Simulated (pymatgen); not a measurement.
# CaV₂O₆ seen with X-rays and with neutrons

CaV₂O₆, monoclinic, space group C2/m (No. 12); a = 10.053 Å, b = 3.643 Å, c = 7.138 Å and β = 104.0° (computed by DFT). The two patterns below are simulations from the same structure, for Cu Kα radiation (1.5418 Å) and neutrons of 1.5402 Å (without magnetic scattering). The axis Q = 4π sin θ/λ doesn’t depend on the wavelength, so lines of the same planes stand at the same place.

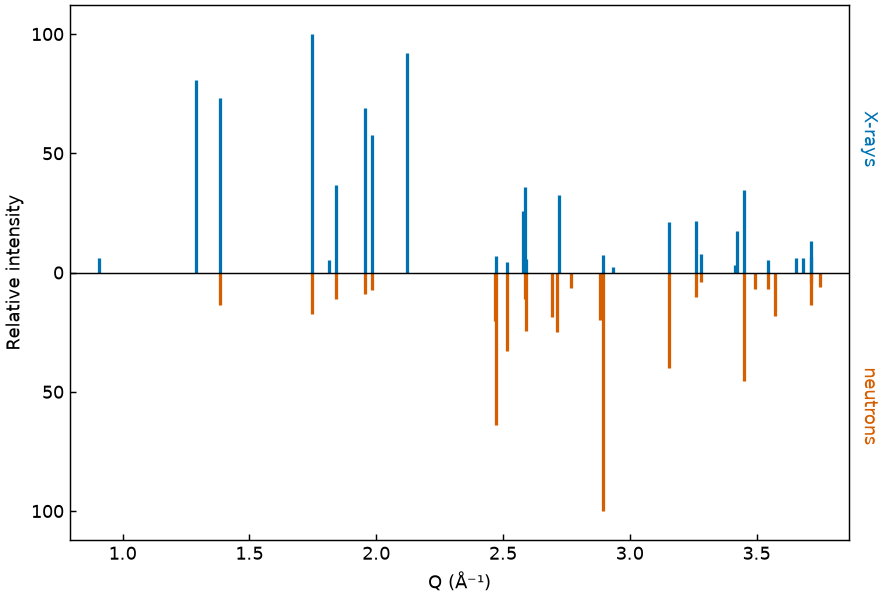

In the range that both cover, (201) (d = 3.597 Å) is the strongest line with X-rays and (311) (d = 2.170 Å) with neutrons. (311) goes from 7 % with X-rays to 100 % with neutrons. (201) goes from 100 % with X-rays to 17 % with neutrons. X-rays scatter from electrons, so V with 23 of them outweighs O with 8, and the atoms' scattering falls off towards high Q. Neutrons scatter from nuclei, without such a fall-off, and with scattering lengths that have nothing to do with the number of electrons: −0.4 fm for V, 4.7 fm for Ca and 5.8 fm for O. The negative sign of V means a phase opposite to that of the other nuclei. The X-ray pattern was computed with B factors of 0.7 to 1.1 Å², the neutron pattern with the atoms at rest. Both patterns are scaled to their strongest line in the range shown, and some weak lines are left out. The run says nothing on whether this crystal structure is the stable one.

Run times and hardware (pymatgen, CaV2O6), all on 1 thread of Arm Neoverse V2, shared host:

| run | wall time |
| --- | --- |
| X-ray powder pattern | 1.1 s |
| neutron powder pattern | 1.1 s |
